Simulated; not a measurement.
# Carriers in C (Diamond)

Wanted: the gap, valleys, effective masses and constant-relaxation-time transport of C (Diamond).

Calculated with an electronic-structure code; DFT PBE, scalar-relativistic, plane waves, norm-conserving pseudopotentials.

### Step 1. Set-up

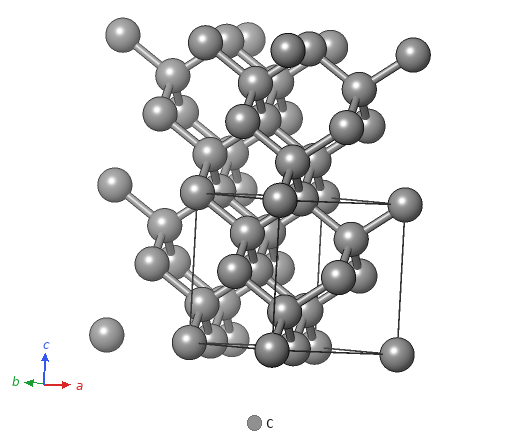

Start, viewed slightly off an axis; carbon grey. 1×2×2 cells are drawn. This picture shows the conventional cell, with its axes. Bonds to atoms that aren't drawn are left out. Some periodic images of atoms are drawn too.

### Step 2. A first look on a coarse mesh

A cheap first run: it tells metal from semiconductor and sets the mesh and the occupations of what follows.

The input, input.yaml:

```yaml
crystal:
  lattice:
    - [0.0, 1.78337, 1.78337]
    - [1.78337, 0.0, 1.78337]
    - [1.78337, 1.78337, 0.0]
  atoms:
    - { symbol: C, position: [0.5, 0.5, 0.5] }
    - { symbol: C, position: [0.75, 0.75, 0.75] }
kpoints:
  mp_grid: { grid: [8, 8, 8] }
hamiltonian:
  xc: pbe
  pseudopotentials: { kind: nc }
scf:
  occupations: { method: gaussian, width: 0.05 }
output:
  forces: true
  stress: true
  eigenvalues: true
```

On the command line:

```bash
$ dft run input.yaml --threads 4 --pin off --max-ram 9216MiB --backend cpu --events-out ev --progress --plain --runs-dir out
```

Numbers of over 12 decimals in the logs are rounded to 6 here.

What it wrote:

```text
Engine: dft, aarch64-unknown-linux-gnu
Pseudopotentials: kind: nc
Pseudopotential: C, nc, valence charge 4, recommended cutoff 1115.666836 eV (normal), C.nc.paw
Functional definition: PBE
  parameter kappa = 0.804
  parameter beta = 0.066725
  exchange = pbe_x(kappa = kappa, mu = beta*pi^2/3)
  correlation = pbe_c(beta = beta)
Crystal: 2 atoms, lattice volume = 11.344 Å³
Basis set: ecut = 1115.666836 eV, 941 PW (Γ), exchange–correlation on 60×60×60 points (8 copies of the dense FFT grid, shifted against one another)
Bands: 8, of which v1, the nominal top of the filled ones, is band 4 counted from 1 (3 counted from 0)
Symmetry: 48 space group operations
Space group: Fd-3m (ITA 227), of the structure as read, at distance tolerance 2.2e-5 Å
k-points: 29 of 512
Non-local potential: C, projectors of the file, l = 0: 2, l = 1: 2
Initial density: superposition of atomic densities (chi_scale 0.1, normalization cell)
Initial wavefunctions: pseudopotential atomic-orbital guess
Functional: x = pbe(κ = 0.804, μ = 0.219515), c = pbe(β = 0.066725)
SCF iter   1: F=—  HF=-328.424122 eV  |F-HF|=—  |Δ(HF+E_count)|=         —  Δρ=1.42e-1  dr2=1.61e0  ethr=3.10e-3  ⟨swp⟩=6.0  Hψ=1854  notcnv=0
preconditioner: auto → none  [insulator: Δε(μ)=4.839 eV  Ē_g=19.625 eV  σ=0.050 eV  W_gap=1.00  n_scr=0 (ndim 8)  ℏωp=31.2 eV  f_vac=0.000  D(μ)=0.00/eV (n_scr^D=0)  ε∞_Penn≈3.5]
SCF iter   2: F=—  HF=-327.883055 eV  |F-HF|=—  |Δ(HF+E_count)|=   5.41e-1  Δρ=5.59e-2  dr2=2.24e-1  ethr=3.10e-3  ⟨swp⟩=2.9  Hψ=694  notcnv=0
SCF iter   3: F=—  HF=-327.820758 eV  |F-HF|=—  |Δ(HF+E_count)|=   6.23e-2  Δρ=6.03e-3  dr2=1.28e-3  ethr=2.80e-3  ⟨swp⟩=3.9  Hψ=516  notcnv=0
SCF iter   4: F=—  HF=-327.821174 eV  |F-HF|=—  |Δ(HF+E_count)|=   4.16e-4  Δρ=3.25e-4  dr2=5.23e-6  ethr=1.60e-5  ⟨swp⟩=2.3  Hψ=326  notcnv=0
SCF iter   5: F=—  HF=-327.821176 eV  |F-HF|=—  |Δ(HF+E_count)|=   1.90e-6  Δρ=3.40e-5  dr2=3.15e-8  ethr=1.25e-9  ⟨swp⟩=7.8  Hψ=1440  notcnv=0
SCF iter   6: F=-327.821176 eV  HF=-327.821176 eV  |F-HF|=1.13e-10  |Δ(HF+E_count)|=   5.51e-8  Δρ=2.76e-6  dr2=3.79e-10  ethr=3.94e-10  ⟨swp⟩=2.6  Hψ=814  notcnv=0
SCF 1 converged in 6 iterations: F = -327.821176 eV  dr2 = 3.79e-10
SCF converged after 6 iterations
Free energy (F): -327.821176 eV
Harris-Foulkes:  -327.821176 eV  (|F-HF|=1.13e-10)
Internal energy: -327.821176 eV  (E = F + TS)
E sigma→0 (E₀):  -327.821176 eV
Fermi energy:    15.413635 eV
--- Per-component energies (eV) ---
  E_band       = 34.959120
  E_kinetic    = 232.102803
  E_local      = -119.941115  (includes V_loc(G=0)·N_el)
  E_nonlocal   = -0.205144
  E_hartree    = 26.440734
  E_xc         = -118.257091
  E_vxc        = -129.878735  (∫ρ·V_xc dr)
  E_ewald      = -347.961363
  E_smearing   = -0.000000  (= −TS)
  E_closure    = 0.000000  (closes the sum)
  Σ components = -327.821176   (vs F -327.821176, Δ=0.00e0)
--- Forces (eV/Å), atoms counted from 1 ---
  atom   1  C     -0.00000000     0.00000000     0.00000000
  atom   2  C     -0.00000000     0.00000000     0.00000000
  max |Σ_I F_I| component: 8.51e-16 eV/Å
--- Stress (GPa, compression-positive) ---
        1.732021       0.000000      -0.000000
        0.000000       1.732021      -0.000000
       -0.000000      -0.000000       1.732021
  P = ⅓ Tr σ = 1.7320 GPa (17.320 kbar)
--- Band table (eV; the first three rows and the last of 29) ---
  k-point 0: bands = ["-8.1356", "13.3420", "13.3420", "13.3420", "18.9493", "18.9493", "18.9493", "26.6934"]
  k-point 1: bands = ["-7.7035", "10.9296", "12.6909", "12.6909", "19.8066", "19.8066", "20.2312", "27.0603"]
  k-point 2: bands = ["-6.4206", "6.7534", "11.5985", "11.5985", "21.1466", "21.1466", "21.4988", "27.9956"]
  k-point 28: bands = ["1.3683", "1.3683", "5.0237", "5.0237", "23.9724", "23.9724", "25.6761", "25.6761"]
```

Wall time 0.32 s (4 threads of Arm Neoverse V1, shared host); peak memory 0.22 GiB; 0.88 s of CPU time.

In the SCF lines HF is the Harris–Foulkes energy and dr2 the Hartree energy of the density residual, in eV; the loop may stop once dr2 is under the threshold and the program's other checks hold. Hψ counts applications of the Hamiltonian.

A gap read on the k-mesh alone can miss the band edges.

Numbers from this step:

| Property | Result |
| --- | --- |
| free energy | -327.8212 eV |
| pressure | 1.732 GPa |
| energy per atom | -163.9106 eV |
| volume per atom | 5.672 Å³ |
| VBM k | 0, 0, 0 |
| CBM k | 0, 0.375, 0.375 |
| gap on the ground-state mesh | 4.144 eV |
| direct gap on the ground-state mesh | 5.607 eV |

The cell starts compressed (1.7 GPa), and the mesh shows a gap of 4.14 eV.

### Step 3. Run at the given cell

The cell keeps its given size, so that the results do not carry the functional's error in volume. Symmetry or small forces leave the ions in place.

input.yaml, the sections that differ from step 2:

```yaml
kpoints:
  mp_grid: { grid: [12, 12, 12] }
scf:
  occupations: { method: gaussian, width: 0.02 }
output:
  forces: true
  stress: true
  eigenvalues: true
  populations: true
# crystal, hamiltonian: as in step 2
```

What it wrote:

```text
[...]
Crystal: 2 atoms, lattice volume = 11.344 Å³
Basis set: ecut = 1115.666836 eV, 941 PW (Γ), exchange–correlation on 60×60×60 points (8 copies of the dense FFT grid, shifted against one another)
Bands: 8, of which v1, the nominal top of the filled ones, is band 4 counted from 1 (3 counted from 0)
Symmetry: 48 space group operations
[...]
k-points: 72 of 1728
[...]
SCF iter   1: F=—  HF=-328.424740 eV  |F-HF|=—  |Δ(HF+E_count)|=         —  Δρ=1.42e-1  dr2=1.61e0  ethr=3.10e-3  ⟨swp⟩=5.9  Hψ=4647  notcnv=0
[...]
SCF iter   6: F=-327.821988 eV  HF=-327.821988 eV  |F-HF|=1.54e-10  |Δ(HF+E_count)|=   5.52e-8  Δρ=3.11e-6  dr2=4.83e-10  ethr=4.20e-10  ⟨swp⟩=2.7  Hψ=2018  notcnv=0
SCF 1 converged in 6 iterations: F = -327.821988 eV  dr2 = 4.83e-10
SCF converged after 6 iterations
Free energy (F): -327.821988 eV
[...]
Internal energy: -327.821988 eV  (E = F + TS)
E sigma→0 (E₀):  -327.821988 eV
Fermi energy:    15.424108 eV
[...]
--- Stress (GPa, compression-positive) ---
        1.726239      -0.000000       0.000000
       -0.000000       1.726239      -0.000000
        0.000000       0.000000       1.726239
  P = ⅓ Tr σ = 1.7262 GPa (17.262 kbar)
--- Band table (eV; the first three rows and the last of 72) ---
[...]
--- Löwdin populations: 2 sites ---
  site symbol       q [e]
     0      C      3.9850
     1      C      3.9850
  spilling = 0.003751 (of n_electrons = 8.000000)
```

The job ended after 0.7 s (4 threads; peak memory 0.25 GiB).

Numbers from this step:

* free energy: -327.8220 eV
* pressure: 1.726 GPa
* energy per atom: -163.9110 eV
* CBM k: 0, 0.3333, 0.3333
* gap on the ground-state mesh: 4.165 eV

Between step 2 and this run (k-mesh 12×12×12 and smearing width 0.02 eV) the value for the gap on the ground-state mesh moves from 4.14 eV to 4.17 eV.

### Step 4. Band mesh and path

A mesh of 24×24×24 points at fixed density shows where the extrema lie and feeds the interpolation.

input.yaml, the sections that differ from step 3:

```yaml
kpoints:
  mp_grid: { grid: [12, 12, 12] }
  band_path:
    path:
      - [[0.0, 0.0, 0.0], [0.5, 0.0, 0.5], [0.625, 0.25, 0.625]]
      - [[0.375, 0.375, 0.75], [0.0, 0.0, 0.0], [0.5, 0.5, 0.5], [0.5, 0.25, 0.75], [0.5, 0.0, 0.5]]
    npoints: 8
scf:
  occupations: { method: gaussian, width: 0.01 }
  n_extra_bands: 8
output:
  eigenvalues: true
  boltztrap: { nscf_kmesh: [24, 24, 24] }
checkpoint:
  read: start.run
  write: ck
  compress: false
  write_wavefunctions: false
  write_every: 100000
# crystal, hamiltonian: as in step 3
```

What it wrote:

```text
Warning: checkpoint.read: basis.xc_grid differs: saved 2, current 1 (points along each axis for each point of the dense box; where the key is left out runs that use forces, runs that use the stress, dielectric runs by a finite field, finite-displacement phonons, runs of phonons.displacement_patterns under a GGA or a meta-GGA, phonons by method: dfpt, dielectric runs by the response, runs on support functions, runs on [...]
[...]
Crystal: 2 atoms, lattice volume = 11.344 Å³
Basis set: ecut = 1115.666836 eV, 941 PW (Γ)
Bands: 12, of which v1, the nominal top of the filled ones, is band 4 counted from 1 (3 counted from 0)
Symmetry: 48 space group operations
[...]
k-points: 72 of 1728
[...]
iter 1 solved again at ethr=4.07e-8 eV; its pass at ethr=3.10e-3 eV (dr2=3.26e-6 eV) is discarded
SCF iter   1: F=—  HF=-327.821988 eV  |F-HF|=—  |Δ(HF+E_count)|=         —  Δρ=2.71e-6  dr2=4.05e-10  ethr=4.07e-8  ⟨swp⟩=3.4  Hψ=8671  notcnv=0
eigensolver tolerance schedule: the retry pair's looser diagonalisation over-reported the residual by 8046.39 of it (diagonalisation noise at 0.12 of the residual, at the tolerance the schedule requests for it); recorded, not acted on — ethr = c·dr2/N_el stays at c = 1.0e-1
[...]
SCF iter   2: F=-327.821988 eV  HF=-327.821988 eV  |F-HF|=1.90e-11  |Δ(HF+E_count)|=   1.10e-9  Δρ=1.64e-6  dr2=1.03e-10  ethr=5.06e-12  ⟨swp⟩=4.2  Hψ=2333  notcnv=0
SCF 1 converged in 2 iterations: F = -327.821988 eV  dr2 = 1.03e-10
NSCF: frozen V_eff on 50 k-points
[...]
SCF converged after 2 iterations
Free energy (F): -327.821988 eV
[...]
Internal energy: -327.821988 eV  (E = F + TS)
E sigma→0 (E₀):  -327.821988 eV
Fermi energy:    15.424144 eV
[...]
--- Band table (eV; the first three rows and the last of 72) ---
  k-point 0: bands = [-8.1358, 13.3416, 13.3416, 13.3416, 18.9490, 18.9490, 18.9490, 26.6930, ... 4 higher]
  k-point 1: bands = [-7.9435, 12.1173, 13.0198, 13.0198, 19.3713, 19.3713, 19.6614, 26.8577, ... 4 higher]
  k-point 2: bands = [-7.3691, 9.5882, 12.3202, 12.3202, 20.2896, 20.2896, 20.7483, 27.3312, ... 4 higher]
  k-point 71: bands = [1.3680, 1.3680, 5.0235, 5.0235, 23.9722, 23.9722, 25.6758, 25.6758, ... 4 higher]
```

It took 2.3 s on 4 threads; peak memory 0.3 GiB.

Electronic bands along the path, in eV, zero at the Fermi level of the run; v1 is the highest filled band, c1 the lowest empty one:

| point | v3 | v2 | v1 | c1 | c2 | c3 |
| --- | --- | --- | --- | --- | --- | --- |
| Γ | -2.08 | -2.08 | -2.08 | 3.52 | 3.52 | 3.52 |
| X | -14.85 | -8.38 | -8.38 | 2.69 | 2.69 | 14.74 |
| U | -13.81 | -11.39 | -7.44 | 3.60 | 8.67 | 12.30 |
| jump to K | -13.81 | -11.39 | -7.44 | 3.60 | 8.67 | 12.30 |
| Γ | -2.08 | -2.08 | -2.08 | 3.52 | 3.52 | 3.52 |
| L | -15.45 | -4.88 | -4.88 | 6.39 | 6.39 | 6.78 |
| W | -14.06 | -10.40 | -10.40 | 8.55 | 8.55 | 10.25 |
| X | -14.85 | -8.38 | -8.38 | 2.69 | 2.69 | 14.74 |

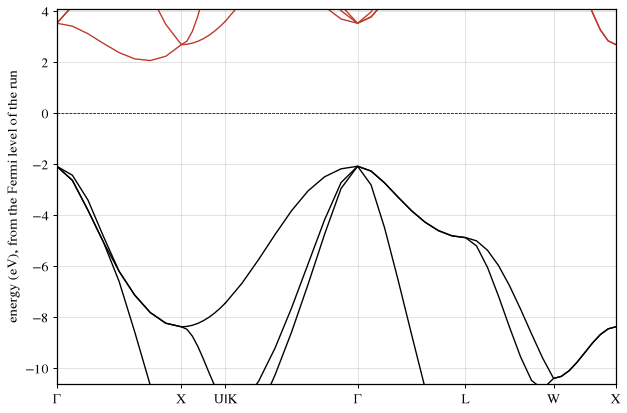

Electronic bands along the path; lines of filled and empty bands in two colours.

On this path the gap is indirect, 4.14 eV, with the valence top at Γ and the conduction bottom between Γ and X. The least direct gap is 5.61 eV.

### Step 5. Locating the extrema

An extremum need not lie on a mesh point. Small steps around each candidate give slope and curvature, and a Newton step moves towards the true extremum.

input.yaml, the sections that differ from step 4:

```yaml
kpoints:
  mp_grid: { grid: [12, 12, 12] }
output:
  eigenvalues: true
  eigenstates:
    kpoints:
      - [0.0, 0.375, 0.375]
      - [0.0, 0.393042196, 0.393042196]
      - [0.018042196, 0.375, 0.393042196]
      - [0.018042196, 0.393042196, 0.375]
      - [0.012757759, 0.387757759, 0.400515518]
      - [-0.012757759, 0.387757759, 0.375]
      - [0.012757759, 0.400515518, 0.387757759]
      - [-0.012757759, 0.375, 0.387757759]
      - [0.025515518, 0.387757759, 0.387757759]
      - [0.0, 0.362242241, 0.387757759]
      - [0.0, 0.356957804, 0.356957804]
      - [-0.018042196, 0.375, 0.356957804]
      - [-0.018042196, 0.356957804, 0.375]
      - [-0.012757759, 0.362242241, 0.349484482]
      - [0.012757759, 0.362242241, 0.375]
      - [-0.012757759, 0.349484482, 0.362242241]
      - [0.012757759, 0.375, 0.362242241]
      - [-0.025515518, 0.362242241, 0.362242241]
      - [0.0, 0.387757759, 0.362242241]
# crystal, hamiltonian, scf, checkpoint: as in step 4
```

What it wrote:

```text
[...]
Crystal: 2 atoms, lattice volume = 11.344 Å³
Basis set: ecut = 1115.666836 eV, 941 PW (Γ)
Bands: 12, of which v1, the nominal top of the filled ones, is band 4 counted from 1 (3 counted from 0)
Symmetry: 48 space group operations
[...]
k-points: 72 of 1728
[...]
SCF iter   2: F=-327.821988 eV  HF=-327.821988 eV  |F-HF|=1.90e-11  |Δ(HF+E_count)|=   1.10e-9  Δρ=1.64e-6  dr2=1.03e-10  ethr=5.06e-12  ⟨swp⟩=4.2  Hψ=2333  notcnv=0
SCF 1 converged in 2 iterations: F = -327.821988 eV  dr2 = 1.03e-10
[...]
SCF converged after 2 iterations
Free energy (F): -327.821988 eV
[...]
Internal energy: -327.821988 eV  (E = F + TS)
E sigma→0 (E₀):  -327.821988 eV
Fermi energy:    15.424144 eV
[...]
--- Band table (eV; the first three rows and the last of 72) ---
  k-point 0: bands = [-8.1358, 13.3416, 13.3416, 13.3416, 18.9490, 18.9490, 18.9490, 26.6930, ... 4 higher]
  k-point 1: bands = [-7.9435, 12.1173, 13.0198, 13.0198, 19.3713, 19.3713, 19.6614, 26.8577, ... 4 higher]
  k-point 2: bands = [-7.3691, 9.5882, 12.3202, 12.3202, 20.2896, 20.2896, 20.7483, 27.3312, ... 4 higher]
  k-point 71: bands = [1.3680, 1.3680, 5.0235, 5.0235, 23.9722, 23.9722, 25.6758, 25.6758, ... 4 higher]
```

The job ended after 0.66 s (4 threads; peak memory 0.23 GiB; 2.1 s of CPU time).

### Step 6. Search between mesh points

input.yaml, the sections that differ from step 5:

```yaml
output:
  eigenvalues: true
  eigenstates:
    kpoints:
      - [0.0, 0.363805952, 0.363805952]
      - [0.0, 0.369820018, 0.369820018]
      - [0.006014065, 0.363805952, 0.369820018]
      - [0.006014065, 0.369820018, 0.363805952]
      - [0.004252586, 0.368058539, 0.372311125]
      - [-0.004252586, 0.368058539, 0.363805952]
      - [0.004252586, 0.372311125, 0.368058539]
      - [-0.004252586, 0.363805952, 0.368058539]
      - [0.008505173, 0.368058539, 0.368058539]
      - [0.0, 0.359553366, 0.368058539]
      - [0.0, 0.357791887, 0.357791887]
      - [-0.006014065, 0.363805952, 0.357791887]
      - [-0.006014065, 0.357791887, 0.363805952]
      - [-0.004252586, 0.359553366, 0.355300779]
      - [0.004252586, 0.359553366, 0.363805952]
      - [-0.004252586, 0.355300779, 0.359553366]
      - [0.004252586, 0.363805952, 0.359553366]
      - [-0.008505173, 0.359553366, 0.359553366]
      - [0.0, 0.368058539, 0.359553366]
# crystal, kpoints, hamiltonian, scf, checkpoint: as in step 5
```

What it wrote:

```text
[...]
Crystal: 2 atoms, lattice volume = 11.344 Å³
Basis set: ecut = 1115.666836 eV, 941 PW (Γ)
Bands: 12, of which v1, the nominal top of the filled ones, is band 4 counted from 1 (3 counted from 0)
Symmetry: 48 space group operations
[...]
k-points: 72 of 1728
[...]
Fermi energy:    15.424144 eV
[...]
--- Band table (eV; the first three rows and the last of 72) ---
  k-point 0: bands = [-8.1358, 13.3416, 13.3416, 13.3416, 18.9490, 18.9490, 18.9490, 26.6930, ... 4 higher]
  k-point 1: bands = [-7.9435, 12.1173, 13.0198, 13.0198, 19.3713, 19.3713, 19.6614, 26.8577, ... 4 higher]
  k-point 2: bands = [-7.3691, 9.5882, 12.3202, 12.3202, 20.2896, 20.2896, 20.7483, 27.3312, ... 4 higher]
  k-point 71: bands = [1.3680, 1.3680, 5.0235, 5.0235, 23.9722, 23.9722, 25.6758, 25.6758, ... 4 higher]
[key lines of the parts left out:]
SCF converged after 2 iterations
Free energy (F): -327.821988 eV
```

Wall time 0.71 s (4 threads); peak memory 0.23 GiB; 2.1 s of CPU time.

### Step 7. Effective masses

The curvature is taken from levels at small steps around each extremum, in 13 directions and at two step lengths.

input.yaml, the sections that differ from step 6:

```yaml
output:
  eigenvalues: true
  eigenstates:
    kpoints:
      - [0.0, 0.363388962, 0.363388962]
      - [0.0, 0.365659619, 0.365659619]
      - [0.002270657, 0.363388962, 0.365659619]
      - [0.002270657, 0.365659619, 0.363388962]
      - [0.001605597, 0.364994559, 0.366600156]
      - [-0.001605597, 0.364994559, 0.363388962]
      - [0.001605597, 0.366600156, 0.364994559]
      - [-0.001605597, 0.363388962, 0.364994559]
      [... 98 more points cut here ...]
# crystal, kpoints, hamiltonian, scf, checkpoint: as in step 6
```

What it wrote:

```text
[...]
Crystal: 2 atoms, lattice volume = 11.344 Å³
Basis set: ecut = 1115.666836 eV, 941 PW (Γ)
Bands: 12, of which v1, the nominal top of the filled ones, is band 4 counted from 1 (3 counted from 0)
Symmetry: 48 space group operations
[...]
k-points: 72 of 1728
[...]
SCF iter   2: F=-327.821988 eV  HF=-327.821988 eV  |F-HF|=1.90e-11  |Δ(HF+E_count)|=   1.10e-9  Δρ=1.64e-6  dr2=1.03e-10  ethr=5.06e-12  ⟨swp⟩=4.2  Hψ=2333  notcnv=0
SCF 1 converged in 2 iterations: F = -327.821988 eV  dr2 = 1.03e-10
[...]
SCF converged after 2 iterations
Free energy (F): -327.821988 eV
[...]
Internal energy: -327.821988 eV  (E = F + TS)
E sigma→0 (E₀):  -327.821988 eV
Fermi energy:    15.424144 eV
[...]
--- Band table (eV; the first three rows and the last of 72) ---
  k-point 0: bands = [-8.1358, 13.3416, 13.3416, 13.3416, 18.9490, 18.9490, 18.9490, 26.6930, ... 4 higher]
  k-point 1: bands = [-7.9435, 12.1173, 13.0198, 13.0198, 19.3713, 19.3713, 19.6614, 26.8577, ... 4 higher]
  k-point 2: bands = [-7.3691, 9.5882, 12.3202, 12.3202, 20.2896, 20.2896, 20.7483, 27.3312, ... 4 higher]
  k-point 71: bands = [1.3680, 1.3680, 5.0235, 5.0235, 23.9722, 23.9722, 25.6758, 25.6758, ... 4 higher]
```

It took 0.99 s on 4 threads; peak memory 0.23 GiB.

This step gave:

```yaml
gap: 4.14 eV
least_direct_gap_at_the_extrema: 5.607 eV
```

Principal masses from central differences at 0.008 and 0.03 1/Å; none where several bands meet, where no mass tensor could be fitted or where the gap at the point is too small for a parabola. Band extrema:

| band | point | k1 | k2 | k3 | valleys in the zone | degeneracy | E - E_VBM (eV) | direct gap there (eV) | m1 (m_e) | m2 (m_e) | m3 (m_e) | DOS mass of one valley (m_e) | conductivity mass (m_e) | non-parabolicity (1/eV) |
| --- | --- | --- | --- | --- | --- | --- | --- | --- | --- | --- | --- | --- | --- | --- |
| conduction | Γ-X 0.73 | 0 | 0.3634 | 0.3634 | 6 | 1 | 4.14 | 9.768 | 0.289 | 0.289 | 1.63 | 0.515 | 0.398 | - |
| valence | Γ | 0 | 0 | 0 | 1 | 3 | 0 | 5.607 | - | - | - | - | - | - |

Cartesian directions of the cell. Directional masses, by row:

| band | point | branch from the edge | offset from the edge (eV) | m along 100 (m_e) | m along 010 (m_e) | m along 001 (m_e) | m along 110 (m_e) | m along 101 (m_e) | m along 011 (m_e) | m along 111 (m_e) |
| --- | --- | --- | --- | --- | --- | --- | --- | --- | --- | --- |
| conduction | Γ-X 0.73 | 1 | 0 | 1.63 | 0.289 | 0.289 | 0.491 | 0.491 | 0.289 | 0.398 |
| valence | Γ | 1 | 0 | 0.514 | 0.514 | 0.514 | 2.1 | 2.1 | 2.1 | 0.693 |
| valence | Γ | 2 | 0 | 0.296 | 0.296 | 0.296 | 0.295 | 0.295 | 0.295 | 0.693 |
| valence | Γ | 3 | 0 | 0.296 | 0.296 | 0.296 | 0.206 | 0.206 | 0.206 | 0.172 |

The band alignment (eV, zero at the valence-band maximum):

|  | energy (eV) |
| --- | --- |
| conduction Γ-X 0.73 | 4.14 |
| valence Γ | 0.00 |
| valence Γ | 0.00 |
| valence Γ | 0.00 |

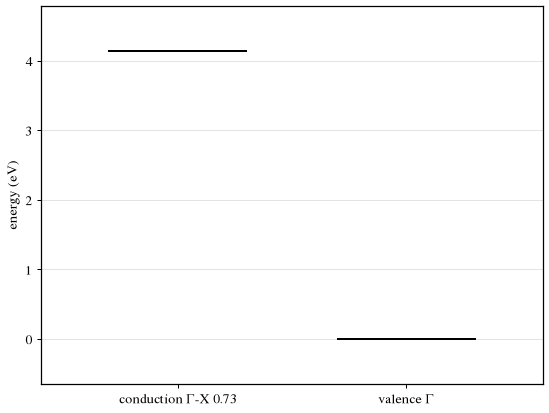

Band alignment.

The refined gap is 4.140 eV, 25 meV under the value on the ground-state mesh, which misses an extremum. The valence top is threefold here, which spin–orbit coupling would split.

(Continued in part 2 of 2.)

[Launcher and loader lines and one remark on files are left out of these logs.]

[Logs are printed without paths, hosts, clocks, repeated set-up lines and the standing remarks that a program may print on its own settings, such as how far it seeks lower states.]

[Hosts, paths, dates, database ids (printed as entryN), source tags and the programs' standing remarks are cut or masked in the printed files.]
